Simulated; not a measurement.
# C2H6FInS (charge +1): single-point calculation

System: C2H6FInS, charge +1, multiplicity 6.
Method: UKS B3LYP5/STO-3G.

Some settings of this run were made unusual or wrong on purpose. The geometry comes from this level: PBE0-D4/def2-TZVP.

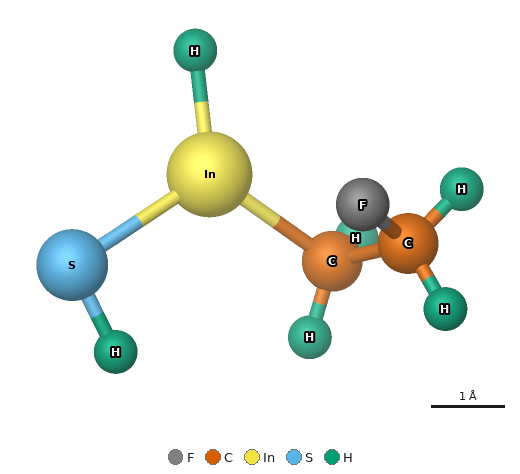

Figure 1. The structure (ball-and-stick view, seen at a tilt). Sticks mark near contacts.

### Input
```yaml
crystal:
  periodic: [false, false, false]
  atoms:
    - {symbol: F, position_ang: [-0.402066, 1.705250, 0.210986]}
    - {symbol: C, position_ang: [-0.072754, 0.843748, 1.298193]}
    - {symbol: C, position_ang: [0.259404, -0.519573, 0.767196]}
    - {symbol: In, position_ang: [0.639013, -0.151393, -1.344117]}
    - {symbol: S, position_ang: [-1.011787, -1.014632, -2.851241]}
    - {symbol: H, position_ang: [-0.945147, 0.870696, 1.953600]}
    - {symbol: H, position_ang: [0.774017, 1.316337, 1.798459]}
    - {symbol: H, position_ang: [-0.569359, -1.221638, 0.858678]}
    - {symbol: H, position_ang: [1.136946, -0.945156, 1.254507]}
    - {symbol: H, position_ang: [2.001252, 0.587619, -2.074021]}
    - {symbol: H, position_ang: [-1.809520, -1.471258, -1.872242]}
basis:
  gaussian: {orbitals: STO-3G}
total_charge: 1
magnetization: {spin_polarized: true, initial_magnetization: 5}
hamiltonian: {xc: {name: B3LYP5}}
```

Run on 4 threads of Arm Neoverse V1, 23 GiB of memory available, shared host.

Command:
```bash
dft run in.yaml --threads 4 --pin off --events-out ev --progress --plain --max-ram 10444MiB
```

### What the program printed
```
Functional definition: B3LYP5
  name "B3LYP5"
  cite "Stephens, Devlin, Chabalowski & Frisch, J. Phys. Chem. 98, 11623 (1994) doi:10.1021/j100096a001"
  cite "Becke, Phys. Rev. A 38, 3098 (1988) doi:10.1103/PhysRevA.38.3098"
  cite "Lee, Yang & Parr, Phys. Rev. B 37, 785 (1988) doi:10.1103/PhysRevB.37.785"
  cite "Vosko, Wilk & Nusair, Can. J. Phys. 58, 1200 (1980) doi:10.1139/p80-159"
  parameter a0 = 0.2
  parameter ax = 0.72
  parameter ac = 0.81
  exchange = (1 - a0 - ax)*slater_x + ax*b88_x + a0*exact_x
  correlation = (1 - ac)*vwn5_c + ac*lyp_c
762 factors; integrals over basis functions are off by at most 1.2e-4 eV
mean field evaluation 1: about -170178.7190 eV, gradient 5.2e1 eV
mean field evaluation 2: about -169934.8743 eV, gradient 1.3e2 eV
mean field evaluation 4: about -170165.1487 eV, gradient 5.4e1 eV
mean field evaluation 8: about -170204.9121 eV, gradient 5.0e-1 eV
mean field evaluation 16: about -170204.9093 eV, gradient 1.6e-2 eV
mean field evaluation 32: about -170204.6492 eV, gradient 4.9e0 eV
mean field -170204.90927013 eV, -6254.9150466462 hartree, gradient 2.6e-5 eV, S^2 8.757187; 2 other end points of the search recorded, 0 dependent functions left out
reference -170204.90947852 eV, -6254.9150543043 hartree; 48, 43 occupied and 9, 14 virtual orbitals, 762 factors
Total energy: -170204.90947852 eV, -6254.9150543043 hartree
```

### What the run reported

| quantity | value |
| --- | --- |
| outcome | converged |
| total energy | −170204.9095 eV |
| ⟨S²⟩ | 8.757 |
| SCF solution under orbital rotations | stable |
| wall time | 2.1 s (CPU time 7.5 s) |
| peak memory | 0.48 GiB |

This input holds a deliberate fault: spin. The run converged all the same; its numbers are those of the faulty input and shouldn't be used.
